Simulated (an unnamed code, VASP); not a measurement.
# LaBi in two plane-wave programs

One calculation is typed for both programs; each brings its own data sets and cutoff. How far apart do they land? The cell comes out of the VASP series on this material, whose earlier steps may have relaxed, scaled or displaced it; both programs get it as it stands.

Program: the unnamed code. Level of theory: plane waves, with VASP 6.6.1 beside it; relaxation of cell and atoms at PBEsol with D3(BJ). Results are calculated unless marked as measured.

### 1. Starting point

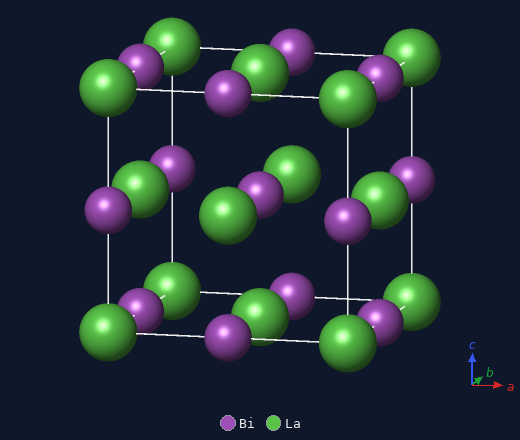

Start, viewed slightly off an axis; bismuth purple, lanthanum green. This picture shows the conventional cell, with its axes. Some periodic images of atoms are drawn too.

### 2. VASP: relaxation of cell and atoms, PBEsol with D3(BJ)

The relaxed volume is the usual yardstick between codes: its relative difference is about their pressure difference at one cell divided by the bulk modulus.

Lines of VASP's logs that name or quote its potential files are left out.

INCAR

```
SYSTEM = LaBi
PREC = Accurate
ENCUT = 450
EDIFF = 1E-06
NELM = 100
ISMEAR = 1
SIGMA = 0.15
LREAL = .FALSE.
ALGO = Normal
GGA = PS
IVDW = 12
NBANDS = 19
LORBIT = 11
LWAVE = .FALSE.
LCHARG = .FALSE.
KPAR = 2
IBRION = 2
NSW = 50
ISIF = 3
EDIFFG = -0.01
```

POSCAR

```
LaBi
1.0
    0.0000000000      3.2295773885      3.2295773885
    3.2295773885      0.0000000000      3.2295773885
    3.2295773885      3.2295773885      0.0000000000
Bi La
1 1
Direct
    0.5000000000      0.5000000000      0.5000000000
    0.0000000000      0.0000000000      0.0000000000
```

KPOINTS

```
Automatic mesh
0
Gamma
12 12 12
0 0 0
```

The projector-augmented-wave data sets are Bi_d and La (PBE family, release 64).

Launch:

```console
mpirun -np 2 vasp_std
```

Numbers of over 12 decimals in the logs are rounded to 6 here.

Output:

```text
[banner, memory and clock lines left out]
running    2 mpi-ranks, on    1 nodes
 distrk:  each k-point on    1 cores,    2 groups
 distr:  one band on    1 cores,    1 groups

 POSCAR found type information on POSCAR BiLa
 POSCAR found :  2 types and       2 ions
|                                                                             |
|               ----> ADVICE to this user running VASP <----                  |
|                                                                             |
|     You enforced a specific xc type in the INCAR file but a different       |
|     [... a line on the potential file left out ...]
|     I HOPE YOU KNOW WHAT YOU ARE DOING!                                     |
|                                                                             |

 LDA part: xc-table for (Slater+PW92), standard interpolation
 POSCAR, INCAR and KPOINTS ok, starting setup
 FFT: planning ... GRIDC
 FFT: planning ... GRID_SOFT
 FFT: planning ... GRID
 WAVECAR not read
 entering main loop
       N       E                     dE             d eps       ncg     rms          rms(c)
DAV:   1     0.261139032198E+03    0.26114E+03   -0.10527E+04  2784   0.174E+03
DAV:   2     0.180677516201E+02   -0.24307E+03   -0.23600E+03  3368   0.350E+02
DAV:   3    -0.999581871492E+01   -0.28064E+02   -0.27243E+02  3533   0.158E+02
DAV:   4    -0.117700531103E+02   -0.17742E+01   -0.16991E+01  5183   0.350E+01
DAV:   5    -0.118354367386E+02   -0.65384E-01   -0.65356E-01  4045   0.509E+00    0.292E+00
DAV:   6    -0.117780561044E+02    0.57381E-01   -0.11700E-01  5416   0.300E+00    0.167E+00
DAV:   7    -0.117530534313E+02    0.25003E-01   -0.66158E-02  4368   0.270E+00    0.350E-01
DAV:   8    -0.117542318491E+02   -0.11784E-02   -0.40996E-03  4776   0.439E-01    0.195E-01
DAV:   9    -0.117550731910E+02   -0.84134E-03   -0.30373E-03  4216   0.361E-01    0.544E-02
DAV:  10    -0.117552517652E+02   -0.17857E-03   -0.61451E-04  5312   0.127E-01    0.428E-02
DAV:  11    -0.117553470890E+02   -0.95324E-04   -0.37571E-04  3904   0.938E-02    0.133E-02
DAV:  12    -0.117553632429E+02   -0.16154E-04   -0.11973E-04  5352   0.465E-02    0.642E-03
DAV:  13    -0.117553638452E+02   -0.60229E-06   -0.62088E-06  4288   0.125E-02
   1 F= -.12792889E+02 E0= -.12792956E+02  d E =-.127929E+02
 curvature:   0.00 expect dE= 0.000E+00 dE for cont linesearch  0.000E+00
 trial: gam= 0.00000 g(F)=  0.288E-59 g(S)=  0.269E-06 ort = 0.000E+00 (trialstep = 0.100E+01)
 search vector abs. value=  0.269E-06
 reached required accuracy - stopping structural energy minimisation
```

Parts of OUTCAR (step 2):

```text
ion  position               nearest neighbor table
   1  0.500  0.500  0.500-   2 3.23   2 3.23   2 3.23   2 3.23   2 3.23   2 3.23
   2  0.000  0.000  0.000-   1 3.23   1 3.23   1 3.23   1 3.23   1 3.23   1 3.23

  LATTYP: Found a face centered cubic cell.
 ALAT       =     6.4591547770

 Subroutine GETGRP returns: Found 48 space group operations
 (whereof 48 operations were pure point group operations)

The static configuration has the point symmetry O_h .

 Found     72 irreducible k-points:

   k-points           NKPTS =     72   k-points in BZ     NKDIM =     72   number of bands    NBANDS=     19

   dimension x,y,z NGX =    32 NGY =   32 NGZ =   32
   dimension x,y,z NGXF=    64 NGYF=   64 NGZF=   64

   ENCUT  =  450.0 eV  33.07 Ry    5.75 a.u.   7.90  7.90  7.90*2*pi/ulx,y,z

   NELECT =      26.0000    total number of electrons

 k-points in reciprocal lattice and weights: Automatic mesh
   0.00000000  0.00000000  0.00000000       0.001
   0.08333333  0.00000000  0.00000000       0.005
   0.16666667  0.00000000  0.00000000       0.005
   0.25000000  0.00000000  0.00000000       0.005
   0.33333333  0.00000000  0.00000000       0.005
   0.41666667  0.00000000  0.00000000       0.005
   0.50000000  0.00000000  0.00000000       0.002
   0.08333333  0.08333333  0.00000000       0.003
   0.16666667  0.08333333  0.00000000       0.014
[...]
-0.33333333  0.50000000  0.16666667       0.007
  -0.25000000  0.50000000  0.25000000       0.003

 average (electrostatic) potential at core
       1-102.2152       2 -96.6064

 E-fermi :   7.3325

 k-point     1 :       0.0000    0.0000    0.0000
  band No.  band energies     occupation
    ...
      6     -14.3267      2.00000
      7      -8.8932      2.00000
      8      -8.8932      2.00000
      9      -8.8932      2.00000
     10      -3.3407      2.00000
     11       7.5956     -0.03249
     12       7.5956     -0.03249
     13       7.5956     -0.03249
     14       8.4958     -0.00000
     15       8.4958     -0.00000
    ...

 k-point     2 :       0.0833    0.0000    0.0000
  band No.  band energies     occupation
    ...
      9      -8.8899      2.00000
     10      -3.2643      2.00000
     11       7.0727      2.03434
     12       7.3122      1.22643
     13       7.3122      1.22643
     14       8.5453     -0.00000
     15       8.5910     -0.00000
     16       8.5910     -0.00000
     17       9.3367     -0.00000
     18       9.4742     -0.00000
    ...

 k-point     3 :       0.1667    0.0000    0.0000
  band No.  band energies     occupation
    ...
      9      -8.8808      2.00000
     10      -3.0536      2.00000
     11       6.1428      2.00000
     12       6.7787      2.00000
     13       6.7787      2.00000
     14       8.5613     -0.00000
     15       8.7954     -0.00000
     16       8.7954     -0.00000
     17       9.4847     -0.00000
     18       9.5580     -0.00000
    ...

 Edisp (eV)   -1.03752

  Total       0.00193     0.00193     0.00193     0.00000    -0.00000     0.00000
  in kB       0.04587     0.04587     0.04587     0.00000    -0.00000     0.00000
  external pressure =        0.05 kB  Pullay stress =        0.00 kB

  energy-cutoff  :      450.00
  volume of cell :       67.37
      direct lattice vectors                 reciprocal lattice vectors
     0.000000000  3.229577389  3.229577389    -0.154819018  0.154819018  0.154819018
     3.229577389  0.000000000  3.229577389     0.154819018 -0.154819018  0.154819018
     3.229577389  3.229577389  0.000000000     0.154819018  0.154819018 -0.154819018

 POSITION                                       TOTAL-FORCE (eV/Angst)
 -----------------------------------------------------------------------------------
      3.22958      3.22958      3.22958        -0.000000     -0.000000     -0.000000
      0.00000      0.00000      0.00000         0.000000      0.000000      0.000000
 -----------------------------------------------------------------------------------
    total drift:                                0.000000     -0.000000      0.000000

  FREE ENERGIE OF THE ION-ELECTRON SYSTEM (eV)
  ---------------------------------------------------
  free  energy   TOTEN  =       -12.7928887930 eV

  energy  without entropy=      -12.7930896192  energy(sigma->0) =      -12.79295574

 reached required accuracy - stopping structural energy minimisation

 total charge
# of ion       s       p       d       f       tot
--------------------------------------------------
    1        1.435   1.753   9.883   0.000  13.071
    2        2.031   5.630   0.740   0.123   8.523
--------------------------------------------------
tot          3.466   7.383  10.622   0.123  21.594

[... 3 further parts left out ...]
```

CONTCAR:

```
LaBi
   1.00000000000000
     0.0000000000000000    3.2295773885000001    3.2295773885000001
     3.2295773885000001    0.0000000000000000    3.2295773885000001
     3.2295773885000001    3.2295773885000001    0.0000000000000000
  Bi              La
     1     1
Direct
     0.5000000000000000    0.5000000000000000    0.5000000000000000
     0.0000000000000000    0.0000000000000000    0.0000000000000000
```

### 3. The unnamed code: relaxation of cell and atoms, PBEsol with D3(BJ)

The unnamed code runs on its default PAW (the set named soft_2) files.

The same cell, functional, mesh and smearing now go to the unnamed code, which takes its cutoff from its data sets.

input.yaml

```yaml
crystal:
  lattice:
    - [0.0, 3.2295773885, 3.2295773885]
    - [3.2295773885, 0.0, 3.2295773885]
    - [3.2295773885, 3.2295773885, 0.0]
  atoms:
    - { symbol: Bi, position: [0.5, 0.5, 0.5] }
    - { symbol: La, position: [0.0, 0.0, 0.0] }
hamiltonian:
  xc: pbesol
  pseudopotentials: { kind: paw }
  dispersion: d3bj
kpoints:
  mp_grid: { grid: [12, 12, 12] }
scf:
  occupations: { method: methfessel_paxton, width: 0.15 }
relax:
  f_tol: 0.01
  max_steps: 60
  cell: { stress_tol: 0.05 }
output:
  forces: true
  stress: true
```

Launch:

```console
dft run input.yaml --threads 4 --pin off --max-ram 9216MiB --backend cpu --events-out ev --progress --plain --runs-dir out
```

Output:

```text
Engine: dft, aarch64-unknown-linux-gnu
Pseudopotentials: kind: paw
Pseudopotential: Bi, paw, valence charge 15, recommended cutoff 420 eV (normal), Bi.paw
Pseudopotential: La, paw, valence charge 11, recommended cutoff 420 eV (normal), La.paw
Functional definition: PBEsol
  exchange = pbesol_x
  correlation = pbesol_c
Crystal: 2 atoms, lattice volume = 67.370 Å³
Basis set: ecut = 420 eV, 1363 PW (Γ), exchange–correlation on 64×64×64 points (8 copies of the dense FFT grid, shifted against one another)
Bands: 17, of which v1, the nominal top of the filled ones, is band 13 counted from 1 (12 counted from 0)
Symmetry: 48 space group operations
Space group: Fm-3m (ITA 225), of the structure as read, at distance tolerance 4.1e-5 Å
k-points: 72 of 1728
Non-local potential: Bi, projectors of the file, l = 0: 2, l = 1: 2, l = 2: 2, l = 3: 2
Non-local potential: La, projectors of the file, l = 0: 3, l = 1: 2, l = 2: 2, l = 3: 3
PAW form: soft (Blöchl's): semilocal exchange-correlation on the pseudo side does not see the compensation charge
PAW frozen core: Bi, regenerated for the run's functional, and the local potential with it (the file was generated under x = pbe(κ = 0.804, μ = 0.219515), c = pbe(β = 0.066725))
PAW frozen core: La, regenerated for the run's functional, and the local potential with it (the file was generated under x = pbe(κ = 0.804, μ = 0.219515), c = pbe(β = 0.066725))
PAW one-centre angular grid: Bi, 590 points (default); XC on 64 Gauss nodes
PAW one-centre angular grid: La, 590 points (default); XC on 64 Gauss nodes
Initial density: superposition of atomic densities (neutral atoms: chi_scale 0, normalization atom), corrected by the library's trained network
Initial wavefunctions: pseudopotential atomic-orbital guess
Functional: x = pbesol(κ = 0.804, μ = 0.123457), c = pbesol(β = 0.046)
SCF iter   1: F=—  HF=-18406.417001 eV  |F-HF|=—  |Δ(HF+E_count)|=         —  Δρ=2.10e-3  dr2=5.27e-3  ethr=1.77e-3  ⟨swp⟩=4.1  Hψ=5115  notcnv=0
preconditioner: auto → Kerker (q_TF=auto, 2.328 Å⁻¹)  [metal: Δε(μ)=0.078 eV  Ē_g=16.165 eV  σ=0.150 eV  W_gap=0.41  n_scr=14 (ndim 8)  ℏωp=22.2 eV  f_vac=0.000  D(μ)=0.27/eV (n_scr^D=0)]
SCF iter   2: F=—  HF=-18406.416459 eV  |F-HF|=—  |Δ(HF+E_count)|=   5.42e-4  S|Δr|=    0.00e0  Δρ=1.22e-3  dr2=1.78e-3  ethr=2.03e-5  ⟨swp⟩=2.0  Hψ=2732  notcnv=0
SCF iter   3: F=—  HF=-18406.416025 eV  |F-HF|=—  |Δ(HF+E_count)|=   4.34e-4  S|Δr|=    0.00e0  Δρ=3.62e-4  dr2=1.57e-4  ethr=6.83e-6  ⟨swp⟩=2.7  Hψ=2061  notcnv=0
SCF iter   4: F=—  HF=-18406.415993 eV  |F-HF|=—  |Δ(HF+E_count)|=   3.14e-5  S|Δr|=    0.00e0  Δρ=1.19e-4  dr2=1.64e-5  ethr=6.03e-7  ⟨swp⟩=2.9  Hψ=2167  notcnv=0
SCF iter   5: F=—  HF=-18406.415988 eV  |F-HF|=—  |Δ(HF+E_count)|=   5.51e-6  S|Δr|=    0.00e0  Δρ=3.81e-5  dr2=1.13e-6  ethr=6.32e-8  ⟨swp⟩=2.6  Hψ=1936  notcnv=0
SCF iter   6: F=-18406.415988 eV  HF=-18406.415988 eV  |F-HF|=2.90e-8  |Δ(HF+E_count)|=   4.65e-7  S|Δr|=    0.00e0  Δρ=9.31e-6  dr2=5.42e-8  ethr=3.85e-10  ⟨swp⟩=3.9  Hψ=5816  notcnv=0
SCF 1 converged in 6 iterations: F = -18406.415988 eV  dr2 = 5.42e-8
  greatest PAW one-centre occupation: 0.986 electrons in one spin orbital (limit 2), on the Bi atom at site 0 (counted from 0), in its partial waves of l = 2
relax step   1: F+E_penalty+E_count = -18406.41598819 eV  Δ(F+E_penalty+E_count) = +0.000e0 eV  max|allowed force component| = 2.501e-28 eV/Å  Δτ_max = 0.0000 Å  P = +0.070 GPa  Ω = 67.370 Å³  (6 SCF iters, dr2 threshold 1.00e-7 eV, accepted)
[...]
relax step   2: F+E_penalty+E_count = -18406.41598492 eV  Δ(F+E_penalty+E_count) = +3.267e-6 eV  max|allowed force component| = 2.482e-28 eV/Å  Δτ_max = 0.0000 Å  P = -0.052 GPa  Ω = 67.512 Å³  energy of the carried Pulay correction = -1.144e-5 eV  (4 SCF iters, dr2 threshold 1.24e-8 eV, accepted)
[...]
relax step   3: F+E_penalty+E_count = -18406.41599946 eV  Δ(F+E_penalty+E_count) = -1.454e-5 eV  max|allowed force component| = 3.445e-29 eV/Å  Δτ_max = 0.0000 Å  P = -0.000 GPa  Ω = 67.452 Å³  energy of the carried Pulay correction = -6.596e-6 eV  (4 SCF iters, dr2 threshold 6.66e-9 eV, accepted)
[...]
relax step   4: F+E_penalty+E_count = -18406.41600745 eV  Δ(F+E_penalty+E_count) = -7.994e-6 eV  max|allowed force component| = 3.247e-29 eV/Å  Δτ_max = 0.0000 Å  P = -0.000 GPa  Ω = 67.452 Å³  stress off target by 1.91e-4 GPa  SCF on the basis re-selected at this cell (its energy is not comparable with the rows above)  (4 SCF iters)
basis re-selected at this cell: Δ(F+E_penalty+E_count) = -7.994e-6 eV, ΔP = -0.000 GPa vs the last step (what re-selecting the basis moved, of the pressure what is left beyond the Pulay correction that the steps carried, after the strain that the cell walked since its last selection, with what the two solves' SCF thresholds leave and, on support functions, any second-order correction that the steps lacked; it is no m [...]
SCF converged after 4 iterations
Stability not checked: this state was not tested for a lower state beside it, because cold or Methfessel-Paxton smearing, or corrected tetrahedra, fill the levels in a way that the test cannot read (fill_not_monotonic; see scf.lower_state_search)
Free energy (F): -18406.416007 eV
Harris-Foulkes:  -18406.416007 eV  (|F-HF|=3.64e-12)
Internal energy: -18406.416276 eV  (E = F + TS)
E sigma→0 (E₀):  -18406.416075 eV
Entropy (-TS):   0.000268 eV (0.134 meV/atom)
Fermi energy:    10.804462 eV
Step filling:    the computed levels leave a gap of 0.0778 eV = 0.5 smearing widths at the electron count; against every level under it full and every level over it empty, smearing changes F+E_penalty+E_count by +0.135 meV and its σ→0 estimate by +0.068 meV
--- Per-component energies (eV) ---
  E_band       = -128.554204
  E_kinetic    = 498.157325
  E_local      = -1889.878238  (includes V_loc(G=0)·N_el)
  E_nonlocal   = 656.646224
  E_hartree    = 625.760155
  E_xc         = -288.881142
  E_vxc        = -291.998023  (∫ρ·V_xc dr)
  E_paw        = -15839.200400  (= ΣΔE_a)
  E_vpaw       = -353.001271  (= ΣTr[D̂ρ^β])
  E_aug_tail   = -0.000483  (compensation charges beyond the density's cutoff)
  E_ewald      = -2168.242364
  E_disp       = -1.036616  (pairwise vdW)
  E_core_change = 0.259262  (= ΣΔE_core)
  E_smearing   = 0.000268  (= −TS)
  E_closure    = 0.000000  (closes the sum)
  Σ components = -18406.416007   (vs F -18406.416007, Δ=0.00e0)
--- Forces (eV/Å), atoms counted from 1 ---
  atom   1  Bi     0.00000000    -0.00000000     0.00000000
  atom   2  La    -0.00000000     0.00000000    -0.00000000
  max |Σ_I F_I| component: 6.13e-29 eV/Å
--- Stress (GPa, compression-positive) ---
       -0.000191      -0.000000      -0.000000
       -0.000000      -0.000191      -0.000000
       -0.000000      -0.000000      -0.000191
  P = ⅓ Tr σ = -0.0002 GPa (-0.002 kbar)
--- Relaxed structure (3 steps of the walk, 3 accepted, 1 SCFs on fresh bases) ---
  F+E_penalty+E_count = -18406.41600745 eV   max|allowed force component| = 3.247e-29 eV/Å   (the final SCF, on the basis selected at the relaxed cell)
  cell:  # Å, volume = 67.4517 Å³
    - [0, 3.230882, 3.230882]
    - [3.230882, 0, 3.230882]
    - [3.230882, 3.230882, 0]
  atoms:
    - { symbol: Bi, position: [0.5, 0.5, 0.5] }
    - { symbol: La, position: [0, 0, 0] }
```

Wall time 4.5 s (4 threads of Arm Neoverse V2, shared host); peak memory 0.44 GiB.

### 4. Differences

Known differences besides the PAW data sets themselves: both relaxations stop at a tolerance, which leaves soft axes loose, and VASP keeps its plane-wave basis; the cutoff is 420 eV in the unnamed code and 450 eV in VASP; the unnamed code makes its cores anew for this functional, VASP keeps those of its PBE data sets; VASP leaves aspherical gradient terms in its spheres out (LASPH is not set), the unnamed code keeps them; the unnamed code adds a Pulay correction to the stress that steers its cell, VASP none. Total energies have different zeros and are not compared.

Both answers:

| quantity | unnamed code | VASP | difference |
| --- | --- | --- | --- |
| volume (Å³) | 67.45 | 67.37 | +0.12 % |
| edge a after relaxation, in the typed setting (Å) | 4.569 | 4.567 | +0.04 % |

The walks stopped with 0.00 GPa left in the unnamed code and 0.00 GPa in VASP; each walk ends within a tolerance, so the volume difference is uncertain by about these residues over the bulk modulus, most in soft cells.

### 5. Results

| Property | Result |
| --- | --- |
| difference in volume (relaxation of cell and atoms, PBEsol with D3(BJ)) | 0.12 % |

What this shows: The difference in volume is 0.12 % (relaxation of cell and atoms, PBEsol with D3(BJ)), within the 1.2 % picked in this series as the mark of a large difference, as far as the stopping tolerances let one tell. Differences of this kind measure data sets and numerical settings, not the functional's error against experiment.

[Lines on the potential files, build, host, timing and source positions are cut from VASP's logs without a mark.]

[Logs are printed without paths, hosts, clocks, repeated set-up lines and the standing remarks that a program may print on its own settings, such as how far it seeks lower states.]

[Hosts, paths, dates, database ids (printed as entryN), source tags and the programs' standing remarks are cut or masked in the printed files.]
